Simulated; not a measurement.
**AlNi3: field-gradient calculation**

System: AlNi3 (4 atoms in the cell).
Method: DFT LDA, scalar-relativistic, plane waves, PAW, spin-polarised.

The structure derives from a Materials Project entry. Figures and captions count atoms from 1; the log counts them from 0 in places.

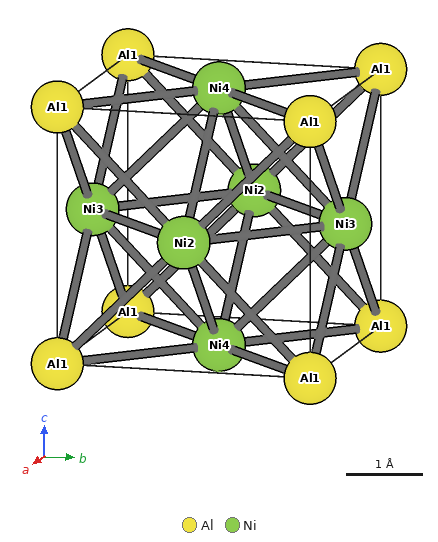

Figure 1. The structure (ball-and-stick view of the cell of the calculation, seen slightly off an axis; atoms are numbered from 1 in the order of the input).

The input:
```yaml
crystal:
  lattice:
    - [3.4805919143, 0.0, 0.0]
    - [0.0, 3.4805919143, 0.0]
    - [0.0, 0.0, 3.4805919143]
  atoms:
    - { symbol: Al, position: [0.0, 0.0, 0.0] }
    - { symbol: Ni, position: [0.0, 0.5, 0.5], spin: 0.24 }
    - { symbol: Ni, position: [0.5, 0.0, 0.5], spin: 0.24 }
    - { symbol: Ni, position: [0.5, 0.5, 0.0], spin: 0.24 }
basis:
  ecutwfc: 420
  ecutrho_ratio: 4
kpoints:
  mp_grid: { grid: [12, 12, 12] }
hamiltonian:
  xc: lda
scf:
  occupations: { method: gaussian, width: 0.05 }
  lower_state_search: "off"
output:
  forces: true
  stress: true
  eigenvalues: true
  populations: true
  efg:
    contact_densities: true
    quadrupole_moments_barn: { Al: 0.1466, Ni: 0.162 }
magnetization:
  spin_polarized: true
checkpoint:
  read: start.run
  write: ck
  compress: false
  write_wavefunctions: false
  write_every: 100000
```

Run on 2 threads of AMD EPYC (Zen 3), 189 GiB of memory available, shared host.

Run as:
```bash
dft run input.yaml --threads 2 --pin off --max-ram 5120MiB --backend cpu --events-out ev --progress --plain --runs-dir out
```

Log:
```
Engine: dft, x86_64-unknown-linux-gnu
Pseudopotentials: kind: paw
Pseudopotential: Al, paw, valence charge 3, recommended cutoff 420 eV (normal), Al.paw
Pseudopotential: Ni, paw, valence charge 18, recommended cutoff 420 eV (normal), Ni.paw
Functional definition: SPW92
  exchange = slater_x
  correlation = pw_c
Crystal: 4 atoms, lattice volume = 42.166 Å³
Basis set: ecut = 420 eV, 799 PW (Γ)
Bands: 35, of which v1, the nominal top of the filled ones, is band 29 counted from 1 (28 counted from 0)
Symmetry: 48 space group operations
Space group: Pm-3m (ITA 221), of the structure as read, at distance tolerance 3.5e-5 Å
Magnetic group: BNS 221.92 (UNI 1594), of the structure as read, at distance tolerance 3.5e-5 Å
k-points: 84 of 1728
Non-local potential: Al, projectors of the file, l = 0: 2, l = 1: 2, l = 2: 1
Non-local potential: Ni, projectors of the file, l = 0: 3, l = 1: 2, l = 2: 3, l = 3: 1
PAW form: soft (Blöchl's): semilocal exchange-correlation on the pseudo side does not see the compensation charge
PAW frozen core: Al, regenerated for the run's functional, and the local potential with it (the file was generated under x = pbe(κ = 0.804, μ = 0.2195149727645171), c = pbe(β = 0.06672455060314922))
PAW frozen core: Ni, regenerated for the run's functional, and the local potential with it (the file was generated under x = pbe(κ = 0.804, μ = 0.2195149727645171), c = pbe(β = 0.06672455060314922))
PAW one-centre angular grid: Al, 110 points (default); XC on 64 Gauss nodes
PAW one-centre angular grid: Ni, 590 points (default); XC on 64 Gauss nodes
Initial density: read from a saved state, or passed on in memory by an earlier SCF of this step, an earlier step, the calling program or the single point that the run made first
Stability of the state it starts from, as read at its close in the collinear treatment: not read negative (Ritz values of 1 − χ₀K, real part plus size of imaginary part, from 0.76 to 1.0, by its mixing steps under the symmetry group of the SCF that read it); its run was given moments
Starting moments: Σ|m| = 0.72 μB on 3 of 4 sites; this step starts from the density that it was given
Initial wavefunctions: pseudopotential atomic-orbital guess
Functional: x = slater, c = lda
iter 1 solved again at ethr=2.59e-8 eV; its pass at ethr=3.10e-3 eV (dr2=1.47e-5 eV) is discarded
SCF iter   1: F=—  HF=-17834.891385 eV  |F-HF|=—  |Δ(HF+E_count)|=         —  Δρ=2.47e-7 (↑1.12e-7 ↓2.47e-7)  dr2=2.16e-11  dr2_m=7.36e-12  M=0.615 μB ∫|m|=0.731 μB  β_m=0.30  ethr=2.59e-8  ⟨swp⟩=3.4  Hψ=37506  notcnv=0
eigensolver tolerance schedule: the retry pair's looser diagonalisation over-reported the residual by 681924.44 of it (diagonalisation noise at an unbounded share of the residual, at the tolerance the schedule requests for it); recorded, not acted on — ethr = c·dr2/N_el stays at c = 1.0e-1
preconditioner: auto → Kerker (q_TF=auto, 2.869 Å⁻¹)  [metal: Δε(μ)=0.008 eV  Ē_g=7.890 eV  σ=0.050 eV  W_gap=0.09  n_scr=18 (ndim 8)  ℏωp=32.8 eV  f_vac=0.001  D(μ)=3.59/eV (n_scr^D=32)]
spin=Collinear: Kerker preconditioning applied to the charge; magnetization (m = ρ↑ − ρ↓) channel mixes plain (no charge-response kernel on spin).
SCF iter   2: F=-17834.891385 eV  HF=-17834.891385 eV  |F-HF|=3.64e-11  |Δ(HF+E_count)|=   1.29e-8  Δρ=3.20e-7 (↑3.20e-7 ↓1.15e-7)  dr2=3.40e-11  dr2_m=4.96e-12  M=0.615 μB ∫|m|=0.731 μB  ethr=1.00e-12  ⟨swp⟩=6.2  Hψ=21252  notcnv=0
SCF 1 converged in 2 iterations: F = -17834.891385 eV  dr2 = 3.40e-11
  greatest PAW one-centre occupation: 1.002 electrons in one spin orbital (limit 2), on the Ni atom at site 2 (counted from 0), in its partial waves of l = 1
SCF converged after 2 iterations
Magnetization: 0.6146 μB (28.8073 up, 28.1927 down)
Absolute magnetization: 0.7320 μB (∫|ρ↑−ρ↓|, with the PAW one-centre terms)
Spin contamination: 0.0035 ħ² per cell (⟨S²⟩ above its minimum at these occupations)
Per-site moments (μB) at R_I (Å): [(-0.012158827256086574, 1.0152244348721462), (0.2225784502049316, 1.0152244348721462), (0.22257845020493178, 1.0152244348721462), (0.22257845020493183, 1.0152244348721462)]
Free energy (F): -17834.891385 eV
Harris-Foulkes:  -17834.891385 eV  (|F-HF|=3.64e-11)
Internal energy: -17834.886899 eV  (E = F + TS)
E sigma→0 (E₀):  -17834.889142 eV
Entropy (-TS):   -0.004486 eV (-1.122 meV/atom)
Fermi energy:    16.812098 eV
--- Per-component energies (eV) ---
  E_band       = -873.200884
  E_kinetic    = 884.695234
  E_local      = -11712.448119  (includes V_loc(G=0)·N_el)
  E_nonlocal   = 1926.309000
  E_hartree    = 4987.733366
  E_xc         = -298.154693
  E_vxc        = -364.353594  (∫ρ·V_xc dr)
  E_paw        = -5133.866790  (= ΣΔE_a)
  E_vpaw       = -1582.872282  (= ΣTr[D̂ρ^β])
  E_aug_tail   = 0.001372  (compensation charges beyond the density's cutoff)
  E_ewald      = -8490.514347
  E_core_change = 1.358078  (= ΣΔE_core)
  E_smearing   = -0.004486  (= −TS)
  E_closure    = -0.000000  (closes the sum)
  Σ components = -17834.891385   (vs F -17834.891385, Δ=0.00e0)
--- Forces (eV/Å), atoms counted from 1 ---
  atom   1  Al     0.00000000     0.00000000    -0.00000000
  atom   2  Ni     0.00000000    -0.00000000     0.00000000
  atom   3  Ni    -0.00000000    -0.00000000     0.00000000
  atom   4  Ni    -0.00000000     0.00000000    -0.00000000
  max |Σ_I F_I| component: 1.24e-29 eV/Å
--- Stress (GPa, compression-positive) ---
       -0.004624       0.000000       0.000000
        0.000000      -0.004624       0.000000
        0.000000       0.000000      -0.004624
  P = ⅓ Tr σ = -0.0046 GPa (-0.046 kbar)
--- PAW observables at the nuclei: V_zz in 10²¹ V/m², potentials from the cell's mean, atoms counted from 1 ---
  atom   1  Al V_zz =    +0.000000   η = 0.0000   by run symmetry: forbidden   C_q = +0.0000 MHz
            electrostatic potential = -1239.239253 V   contact ρ = 9984.658272 e/Å³   contact ρ_s (e/Å³): all electrons -0.016222, valence -0.023480
  atom   2  Ni V_zz =    -2.453724   η = 0.0000   by run symmetry: allowed   C_q = -9.6116 MHz
            electrostatic potential = -3575.444670 V   contact ρ = 129701.518152 e/Å³   contact ρ_s (e/Å³): all electrons -0.465319, valence +0.194065
  atom   3  Ni V_zz =    -2.453724   η = 0.0000   by run symmetry: allowed   C_q = -9.6116 MHz
            electrostatic potential = -3575.444670 V   contact ρ = 129701.518152 e/Å³   contact ρ_s (e/Å³): all electrons -0.465319, valence +0.194065
  atom   4  Ni V_zz =    -2.453724   η = 0.0000   by run symmetry: allowed   C_q = -9.6116 MHz
            electrostatic potential = -3575.444670 V   contact ρ = 129701.518152 e/Å³   contact ρ_s (e/Å³): all electrons -0.465319, valence +0.194065
--- Band table (eV; the first three rows and the last of 168) ---
  k-point 0 ↑: bands = ["-85.5538", "-85.5127", "-85.5127", "-46.4460", "-46.4460", "-46.4460", "-46.3571", "-46.3571", "-46.3571", "-46.2644", "-46.2644", "-46.2644", "6.3779", "12.0912", "12.8248", "12.8248", "13.2120", "13.2120", "13.2120", "15.3428", "15.3428", "15.3428", "16.2628", "16.2628", "16.6061", "16.8309", "16.8309", "16.8309", "17.6790", "17.6790", "17.6790", "23.7608", "23.7608", "24.7361", "29.5170"]
  k-point 1 ↑: bands = ["-85.5532", "-85.5134", "-85.5127", "-46.4444", "-46.4444", "-46.4434", "-46.3576", "-46.3576", "-46.3573", "-46.2673", "-46.2656", "-46.2656", "6.4673", "12.1221", "12.7750", "12.8833", "13.2283", "13.2283", "13.2340", "15.2912", "15.2912", "15.3182", "16.2076", "16.2641", "16.5711", "16.5847", "16.5847", "16.8310", "17.3249", "18.0380", "18.0380", "23.7495", "24.0505", "25.0136", "29.1088"]
  k-point 2 ↑: bands = ["-85.5514", "-85.5151", "-85.5127", "-46.4396", "-46.4396", "-46.4357", "-46.3590", "-46.3590", "-46.3576", "-46.2759", "-46.2691", "-46.2691", "6.7333", "12.1641", "12.6360", "13.0521", "13.2756", "13.2756", "13.2971", "15.1499", "15.1499", "15.2482", "16.0124", "16.2276", "16.2276", "16.2637", "16.4706", "16.6223", "16.8313", "18.7280", "18.7280", "23.7162", "24.3388", "26.0984", "27.8851"]
  k-point 83 ↓: bands = ["-85.2558", "-85.2558", "-85.2558", "-46.2034", "-46.2034", "-46.2034", "-46.1809", "-46.0530", "-46.0530", "-46.0530", "-45.9584", "-45.9584", "10.8793", "12.6699", "12.6699", "12.6699", "14.6431", "14.6431", "14.6431", "14.7983", "14.7983", "14.7983", "15.5964", "15.5964", "15.5964", "15.8633", "15.8633", "16.5109", "16.9054", "16.9054", "16.9054", "20.7659", "21.3121", "21.3121", "21.3121"]
--- Löwdin populations: 4 sites ---
  site symbol       q [e]    m [muB]
     0     Al      3.5103    -0.0304
     1     Ni     17.6422     0.2209
     2     Ni     17.6422     0.2209
     3     Ni     17.6422     0.2209
  spilling = 0.009882 (of n_electrons = 57.000000)
```

File populations.tsv:
```
# site	symbol	l	j	q_up	q_dn
# orbitals = lowdin
# n_electrons = 57.000000
# spilling = 0.009882
0	Al	0_3S	-	0.569371	0.566907
0	Al	1_3P	-	1.170536	1.203442
1	Ni	0_3S	-	0.993261	0.993346
1	Ni	0_4S	-	0.365256	0.368694
1	Ni	1_3P	-	2.996794	2.996855
1	Ni	2_3D	-	4.576198	4.351753
2	Ni	0_3S	-	0.993261	0.993346
2	Ni	0_4S	-	0.365256	0.368694
2	Ni	1_3P	-	2.996794	2.996855
2	Ni	2_3D	-	4.576198	4.351753
3	Ni	0_3S	-	0.993261	0.993346
3	Ni	0_4S	-	0.365256	0.368694
3	Ni	1_3P	-	2.996794	2.996855
3	Ni	2_3D	-	4.576198	4.351753
```

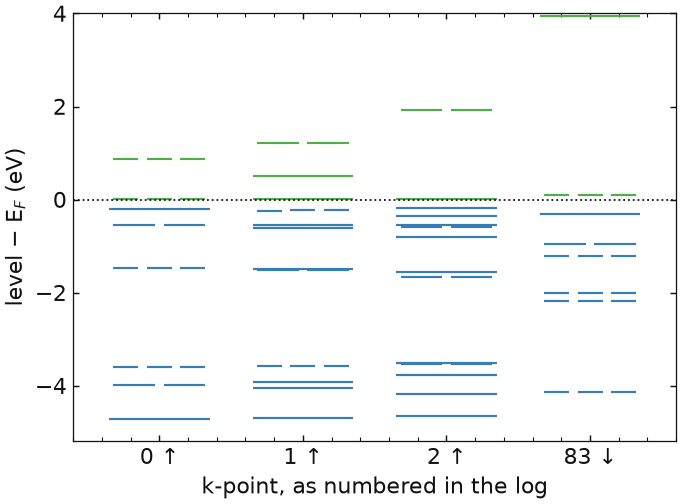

Figure 2. Kohn–Sham levels near the Fermi level (dotted) at the few k-points that the log prints; levels within 0.02 eV of each other stand side by side. The system is metallic on the full mesh.

Key numbers:

| quantity | value |
| --- | --- |
| outcome | converged |
| space group (tolerance 0.01 Å) | Pm-3m (221) |
| electrons treated | 57 |
| free energy | −17834.8914 eV |
| Fermi energy | 16.812 eV |
| gap on the k-point mesh | none (metallic) |
| net moment of the cell | 0.61 μB |
| integrated absolute moment | 0.73 μB |
| pressure | 0.00 GPa |
| field gradient V_zz (10²¹ V/m²) | Al 0.0000, Ni −2.45, Ni −2.45, Ni −2.45 |
| largest force (length of the vector) | under 0.001 eV/Å |
| wall time | 19 s (CPU time 25 s) |
| peak memory | 0.5 GiB |
